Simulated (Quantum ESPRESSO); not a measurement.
# Atoms in TiS

TiS, hexagonal, space group P6₃/mmc (No. 194), a = 3.181 Å and c = 6.356 Å. Cell and atoms were relaxed with LDA in Quantum ESPRESSO.

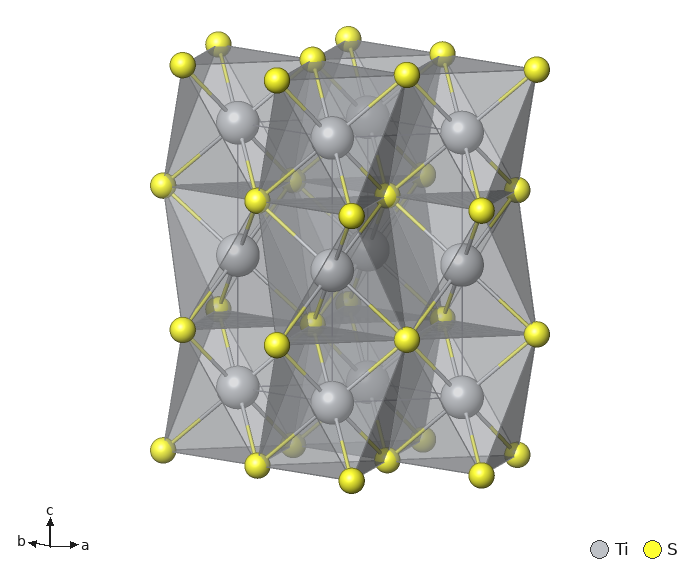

The Ti atoms sit inside the shaded polyhedra. Thin lines mark the conventional cell. Atoms beyond the cell are drawn where they complete the neighbours of those inside.

Each Ti has six S neighbours, 2.43 Å away, at the corners of a distorted octahedron. The TiS₆ octahedra share faces, edges and corners with one another. Each S is bound to six Ti. Taken together, the bonds run through the whole crystal in three dimensions.

The conventional cell holds 2 formula units in 55.7 Å³, which makes a density of 4.76 g/cm³.

The run (Quantum ESPRESSO's pw.x, cell relaxation, LDA, TiS, 4 atoms, k-mesh 12×12×6, cutoff 612.3 eV) took 85 s on 8 MPI ranks of Intel Xeon 6975P-C (Granite Rapids), shared host.

[This study's Quantum ESPRESSO runs used version 7.5.]
